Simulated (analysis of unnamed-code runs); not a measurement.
# V_Br in LiBr: formation energy and charge states

A Br vacancy (V_Br) in LiBr (Fm3̄m), in a supercell of 54 atoms. The energies are PBEsol results of an electronic-structure code. Zero on the horizontal axis is the valence edge.

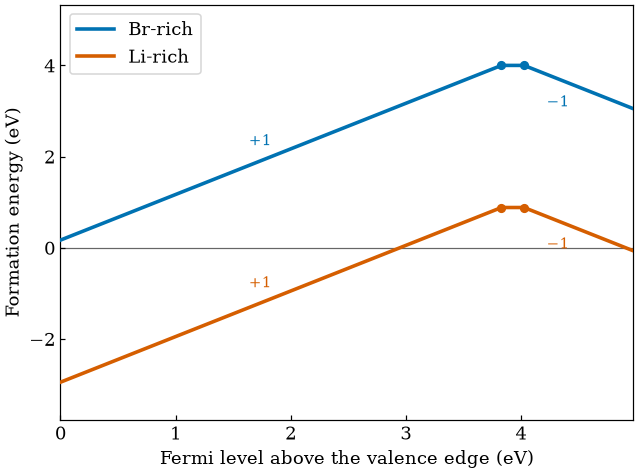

From the valence edge to the conduction edge the lowest charge state goes +1 → 0 → −1. The transition levels are ε(+1/0) = 3.83 eV and ε(0/−1) = 4.03 eV, counted from the valence edge. The range of 0 is narrower than the shift that the finite-size corrections give these levels, so it is uncertain. Going from Br-rich to Li-rich conditions lowers all formation energies by 3.12 eV and leaves the transition levels where they are. Under Li-rich conditions the energy falls below zero for some positions of the Fermi level, where the crystal would take up the defect by itself. Each limit is set by that element alone; where another compound of these elements is stable, the true range is narrower. Charge states from +1 to −1 were run. The corrections for finite cell size reach 0.40 eV. The gap of 4.98 eV is that of PBEsol, which is as a rule too small; with a hybrid functional levels can move by an eV or more too.

Values given without a source come from calculations.

Wall times in the study that this comes from, which may hold more runs than are used here (Li27Br26, 53 atoms, cutoff 420 eV), all on 4 threads of Arm Neoverse N1, shared host:

| run | level | charge | k-mesh | wall time |
| --- | --- | --- | --- | --- |
| relaxation of atoms | PBEsol | -1 | 1×1×1 | 69 s |
| relaxation of atoms | PBEsol, spin-polarised | 0 | 1×1×1 | 96 s |
| SCF | PBEsol | -1 | 2×2×2 | 95 s |
| relaxation of atoms | PBEsol | +1 | 1×1×1 | 67 s |
| SCF | PBEsol, spin-polarised | 0 | 2×2×2 | 3.7 min |
| SCF | PBEsol | +1 | 2×2×2 | 93 s |
